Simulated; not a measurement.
# AlHO (singlet): one geometry, many settings at distance O2–H3 = 2.595 Å

Aim: run AlHO (singlet) at one geometry under a spread of methods and options, and see what each costs and gives.

Program: an electronic-structure code, Gaussian basis. Level of theory: the settings change from run to run. These are calculated values, not measurements.

29 further runs of the same task are left out: 16 for a known fault of the program, 8 that didn't finish, 5 set aside as unsound or not needed.

### 1 The geometry

The geometry derives from a PBE0/def2-TZVP stationary point (not a proven minimum). One bond is set to the value named and the two fragments are kept rigid.

3 atoms, charge 0, spin multiplicity 1.

Atoms are counted from 1 here; the program's logs count them from 0.

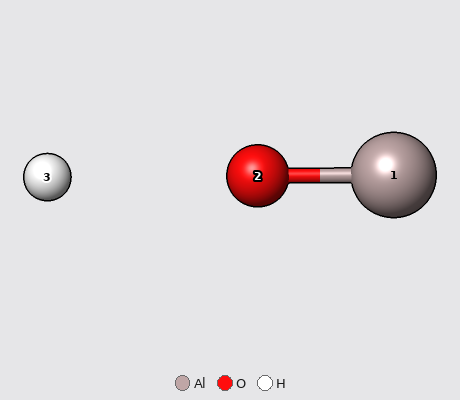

The geometry (aluminium light grey, oxygen red, hydrogen white); atoms are numbered from 1 in the order of the file.

As a file:

| atom | x (Å) | y (Å) | z (Å) |
| --- | --- | --- | --- |
| Al1 | 0.0000 | 0.0000 | -1.9813 |
| O2 | 0.0000 | 0.0000 | -0.3068 |
| H3 | 0.0000 | 0.0000 | 2.2882 |

### 2 CCSD on UHF/STO-3G

in.yaml

```yaml
crystal:
  periodic: [false, false, false]
  atoms:
    - {symbol: Al, position_ang: [0.000000, 0.000000, -1.981313]}
    - {symbol: O, position_ang: [0.000000, 0.000000, -0.306843]}
    - {symbol: H, position_ang: [0.000000, 0.000000, 2.288157]}
basis:
  gaussian: {orbitals: STO-3G}
magnetization: {spin_polarized: true, initial_magnetization: 0}
correlation: {method: ccsd, electrons: outside_noble_gas}
scf: {lower_state_search: off}
```

Launch:

```console
> dft run in.yaml --threads 1 --pin off --events-out ev --progress --plain --max-ram 2393MiB
```

The program printed, cut to the lines that bear on the results:

```text
Functional definition: HF
  name "HF"
  cite "Fock, Z. Phys. 61, 126 (1930) doi:10.1007/BF01340294"
  parent pbe
[...]
174 factors; integrals over basis functions are off by at most 2.0e-5 eV
[...]
mean field -8517.81334428 eV, -313.0238668209 hartree, gradient 1.7e-6 eV, S^2 0.000000; 0 other end points of the search recorded, 0 dependent functions left out
6 core orbitals not correlated: weight in the atoms' cores, before any rotation towards them, 1.000 or more for the frozen orbitals, at most 0.000 for the correlated occupied ones
reference -8517.81334428 eV, -313.0238668209 hartree; 5, 5 occupied and 4, 4 virtual orbitals, 174 factors
second order -5.80818328 eV of doubles, -0.00000000 eV of singles
cycle   1  -4.00247828 eV  change    -1.5e0 eV  update   1.7e-1
[...]
cycle  19  -7.56536050 eV  change    3.3e-6 eV  update   1.1e-6
WARN: these amplitudes may be one of several solutions (largest doubles amplitude 0.78, level shift 12.16 eV)
Total energy: -8525.37870478 eV, -313.3018886915 hartree
Checks for a lower state left out: stability, starts, cluster_reference, orbital_swaps, neighbouring_geometries, increment
```

Run time: 0.21 s. Hardware: 1 thread of Arm Neoverse V2, shared host.

From the report: ⟨S²⟩ of the determinant 0.000 (pure singlet: 0.00); correlation -7.5654 eV; T1 0.059; largest double amplitude 0.78. The report flags that the cluster equations may have other roots.

### 3 CASSCF(4,3)/def2-SVP

in.yaml

```yaml
crystal:
  periodic: [false, false, false]
  atoms:
    - {symbol: Al, position_ang: [0.000000, 0.000000, -1.981313]}
    - {symbol: O, position_ang: [0.000000, 0.000000, -0.306843]}
    - {symbol: H, position_ang: [0.000000, 0.000000, 2.288157]}
basis:
  gaussian: {orbitals: def2-SVP}
correlation: {active_space: {window: {electrons: 4, orbitals: 3}}}
scf: {lower_state_search: off}
```

Same command.

The program printed:

```text
Functional definition: HF
  name "HF"
  cite "Fock, Z. Phys. 61, 126 (1930) doi:10.1007/BF01340294"
  parent pbe
  exchange = exact_x
  correlation = 0
these checks for a lower state are left out or cut short: stability, starts, cluster_reference, orbital_swaps, neighbouring_geometries, increment
339 factors; integrals over basis functions are off by at most 5.6e-4 eV
mean field evaluation 1: about -8616.3486 eV, gradient 5.4e1 eV
mean field evaluation 2: about -8616.3533 eV, gradient 5.4e1 eV
mean field evaluation 4: about -8624.5316 eV, gradient 4.8e0 eV
mean field evaluation 8: about -8624.6596 eV, gradient 1.9e-1 eV
mean field -8624.65920209 eV, -316.9503796728 hartree, gradient 2.7e-6 eV, S^2 0.000000; 0 other end points of the search recorded, 0 dependent functions left out
reference -8624.65920209 eV, -316.9503796728 hartree; 11, 11 occupied and 26, 26 virtual orbitals, 339 factors
state -8628.80739572 eV, -317.1028229770 hartree
Total energy: -8628.80739572 eV, -317.1028229770 hartree
Checks for a lower state left out: stability, starts, cluster_reference, orbital_swaps, neighbouring_geometries, increment
```

Wall time 0.18 s (1 thread of Arm Neoverse V2, shared host).

From the report: 9 determinants; active occupations 2.00, 1.00, 1.00.

### 4 CASSCF(8,7)/6-31G

Changes to in.yaml since step 3:

```diff
@@ -7,4 +7,3 @@
 basis:
-  gaussian: {orbitals: def2-SVP}
-correlation: {active_space: {window: {electrons: 4, orbitals: 3}}}
-scf: {lower_state_search: off}
+  gaussian: {orbitals: 6-31G}
+correlation: {active_space: {window: {electrons: 8, orbitals: 7}, states: [{multiplicity: 1, weights: [1, 0.5]}]}}
```

The command is unchanged.

The program printed:

```text
Functional definition: HF
  name "HF"
  cite "Fock, Z. Phys. 61, 126 (1930) doi:10.1007/BF01340294"
  parent pbe
  exchange = exact_x
  correlation = 0
439 factors; integrals over basis functions are off by at most 1.2e-7 eV
mean field evaluation 1: about -8618.6021 eV, gradient 5.5e1 eV
mean field evaluation 2: about -8618.6073 eV, gradient 5.5e1 eV
mean field evaluation 4: about -8627.1023 eV, gradient 4.6e0 eV
mean field evaluation 8: about -8627.2501 eV, gradient 1.3e-1 eV
mean field evaluation 16: about -8625.1067 eV, gradient 7.4e-1 eV
mean field evaluation 32: about -8625.1732 eV, gradient 2.1e0 eV
mean field -8627.25037061 eV, -317.0456033595 hartree, gradient 4.0e-6 eV, S^2 0.000000; 3 other end points of the search recorded, 0 dependent functions left out
reference -8627.25037061 eV, -317.0456033595 hartree; 11, 11 occupied and 13, 13 virtual orbitals, 439 factors
state -8632.88405014 eV, -317.2526372636 hartree
state -8631.93996601 eV, -317.2179428118 hartree
Total energy: -8632.56935543 eV, -317.2410724463 hartree
```

Run time: 1.7 s. Hardware: 1 thread of Arm Neoverse V2, shared host.

From the report: 1,225 determinants; active occupations (of the averaged states) 1.96, 1.96, 1.61, 1.44, 0.92, 0.07, 0.05.

### 5 CASCI(8,6)/6-31G

in.yaml

```yaml
crystal:
  periodic: [false, false, false]
  atoms:
    - {symbol: Al, position_ang: [0.000000, 0.000000, -1.981313]}
    - {symbol: O, position_ang: [0.000000, 0.000000, -0.306843]}
    - {symbol: H, position_ang: [0.000000, 0.000000, 2.288157]}
basis:
  gaussian: {orbitals: 6-31G, fitting: {mean_field: def2-universal-jkfit}}
correlation: {active_space: {window: {electrons: 8, orbitals: 6}, fixed_orbitals: true, states: [{multiplicity: 1, weights: [1, 1]}], root: 1}}
```

Same command.

The program printed, cut to the lines that bear on the results:

```text
Functional definition: HF
  name "HF"
  cite "Fock, Z. Phys. 61, 126 (1930) doi:10.1007/BF01340294"
  parent pbe
[...]
223 factors; integrals over basis functions are off by at most 1.7e-1 eV
[...]
mean field -8627.24975837 eV, -317.0455808603 hartree, gradient 1.1e-6 eV, S^2 0.000000; 3 other end points of the search recorded, 0 dependent functions left out
reference -8627.24975837 eV, -317.0455808603 hartree; 11, 11 occupied and 13, 13 virtual orbitals, 223 factors
state -8630.97042589 eV, -317.1823128696 hartree
state -8630.34894926 eV, -317.1594740245 hartree
WARN: the results are in doubt because the space or a class takes a part of the degenerate orbitals at 1.7646 eV
Total energy: -8630.34894926 eV, -317.1594740245 hartree
In doubt: the space or a class takes a part of the degenerate orbitals at 1.7646 eV
```

Run time: 0.12 s. Hardware: 1 thread of Arm Neoverse V2, shared host.

From the report: 65 determinants; active occupations (of the averaged states) 2.00, 1.96, 1.57, 1.46, 0.95, 0.06. The program marks this result as in doubt; its last lines say why.

### 6 BCCD on RHF/6-31G*

in.yaml

```yaml
crystal:
  periodic: [false, false, false]
  atoms:
    - {symbol: Al, position_ang: [0.000000, 0.000000, -1.981313]}
    - {symbol: O, position_ang: [0.000000, 0.000000, -0.306843]}
    - {symbol: H, position_ang: [0.000000, 0.000000, 2.288157]}
basis:
  gaussian: {orbitals: "6-31G*"}
magnetization: {spin_polarized: false}
correlation: {method: bccd, electrons: outside_noble_gas}
output: {forces: true}
```

The command is unchanged.

The program printed, cut to the lines that bear on the results:

```text
Functional definition: HF
  name "HF"
  cite "Fock, Z. Phys. 61, 126 (1930) doi:10.1007/BF01340294"
  parent pbe
[...]
326 factors; integrals over basis functions are off by at most 7.5e-4 eV
[...]
mean field -8628.08722326 eV, -317.0763571273 hartree, gradient 1.9e-6 eV, S^2 0.000000; 4 other end points of the search recorded, 0 dependent functions left out; unrestricted orbitals would lower it
[...]
determinant -8628.08722326 eV, -317.0763571273 hartree, with singles and doubles -8637.67829880 eV, -317.4288226522 hartree
determinant -8626.07818195 eV, -317.0025262207 hartree, with singles and doubles -8636.11432115 eV, -317.3713475338 hartree
unrestricted determinant -8632.41681376 eV, -317.2354666435 hartree, S^2 1.1126
6 core orbitals not correlated: weight in the atoms' cores, before any rotation towards them, 1.000 or more for the frozen orbitals, at most 0.000 for the correlated occupied ones
reference -8628.08722326 eV, -317.0763571273 hartree; 5, 5 occupied and 25, 25 virtual orbitals, 326 factors
second order -8.94615118 eV of doubles, -0.00000000 eV of singles
cycle   1  -8.02296160 eV  change   -9.1e-1 eV  update   1.6e-1
[...]
cycle  23  -9.53770467 eV  change    4.2e-8 eV  update   1.9e-7
WARN: the results are in doubt because among natural orbitals full CI differs from the method by -0.563 eV
[...]
Total energy: -8637.62492793 eV, -317.4268613089 hartree
Atom 0 at     0.000000     0.000000    -1.981313 Å, force     0.000000    -0.000000     1.235253 eV/Å
Atom 1 at     0.000000     0.000000    -0.306843 Å, force    -0.000000     0.000000    -0.807897 eV/Å
Atom 2 at     0.000000     0.000000     2.288157 Å, force     0.000000     0.000000    -0.427357 eV/Å
Dipole moment:     0.000000    -0.000000    -0.812230 e Å
In doubt: among natural orbitals full CI differs from the method by -0.563 eV
```

It took 2.1 s on 1 thread of Arm Neoverse V2, shared host.

From the report: correlation -9.5377 eV; largest double amplitude 0.62. Mind the lines of doubt at the end of the log.

### 7 CCSDT(Q)/B/cc-pVDZ

in.yaml

```yaml
crystal:
  periodic: [false, false, false]
  atoms:
    - {symbol: Al, position_ang: [0.000000, 0.000000, -1.981313]}
    - {symbol: O, position_ang: [0.000000, 0.000000, -0.306843]}
    - {symbol: H, position_ang: [0.000000, 0.000000, 2.288157]}
basis:
  gaussian: {orbitals: cc-pVDZ}
magnetization: {spin_polarized: true, initial_magnetization: 0}
hamiltonian: {xc: {name: PBE}}
correlation: {method: ccsdt_q_b, electrons: outside_noble_gas}
```

The command is unchanged.

The program printed, cut to the lines that bear on the results:

```text
Functional definition: PBE
  name "PBE"
  cite "Perdew, Burke & Ernzerhof, Phys. Rev. Lett. 77, 3865 (1996) doi:10.1103/PhysRevLett.77.3865"
  parent pbe
[...]
623 factors; integrals over basis functions are off by at most 1.7e-7 eV
[...]
mean field -8650.59767547 eV, -317.9036009880 hartree, gradient 2.2e-6 eV, S^2 0.922975; 8 other end points of the search recorded, 0 dependent functions left out
6 core orbitals not correlated: weight in the atoms' cores, before any rotation towards them, 1.000 or more for the frozen orbitals, at most 0.000 for the correlated occupied ones
reference -8631.28110038 eV, -317.1937299464 hartree; 5, 5 occupied and 26, 26 virtual orbitals, 623 factors
second order -7.79211740 eV of doubles, -0.60122315 eV of singles
cycle   1  -6.53538404 eV  change     1.8e0 eV  update   2.5e-1
[...]
cycle   9  -7.88561149 eV  change   -2.7e-7 eV  update   7.0e-7
perturbative correction -0.08923018 eV, -0.0032791485 hartree
WARN: these amplitudes may be one of several solutions (largest doubles amplitude 0.12, level shift 0.01 eV)
Total energy: -8639.25594205 eV, -317.4867999722 hartree
```

Run time: 34 s. Hardware: 1 thread of Arm Neoverse V2, shared host; peak memory 0.5 GiB.

From the report: ⟨S²⟩ of the determinant 0.923 (pure singlet: 0.00); correlation -7.9748 eV; T1 0.030; largest double amplitude 0.12. The determinant is far from a pure spin state, so its energy mixes those of several spin states (harmless only where they are near-degenerate, as at dissociation). The orbitals are Kohn-Sham ones, so correlation energy and T1 don't compare with those on Hartree-Fock orbitals. The report flags that the cluster equations may have other roots.

### 8 The runs in one table

 † marks a result that the program doubts.

| level | correlated | functions | energy (eV) | time |
| --- | --- | --- | --- | --- |
| CCSD on UHF/STO-3G † | outside noble gas | 15 | -8525.3787 | 0.21 s |
| CASSCF(4,3)/def2-SVP |  | 37 | -8628.8074 | 0.18 s |
| CASSCF(8,7)/6-31G (mean of several states) |  | 24 | -8632.5694 | 1.7 s |
| CASCI(8,6)/6-31G (excited root 1 of an average) † |  | 24 | -8630.3489 | 0.12 s |
| BCCD on RHF/6-31G* † | outside noble gas | 36 | -8637.6249 | 2.1 s |
| CCSDT(Q)/B/cc-pVDZ (on PBE orbitals) † | outside noble gas | 37 | -8639.2559 | 34 s |

### 9 Summary of results

| quantity | value |
| --- | --- |
| runs | 6 |
| quickest | CASCI(8,6)/6-31G (excited root 1 of an average) †, 0.12 s |
| slowest | CCSDT(Q)/B/cc-pVDZ (on PBE orbitals) †, 34 s |

Total energies in different bases, with other cores or another treatment of relativity can't be set against each other. CCSDT(Q)/B/cc-pVDZ (on PBE orbitals) † took 279 times as long as CASCI(8,6)/6-31G (excited root 1 of an average) †; the jobs differ in more than the method.
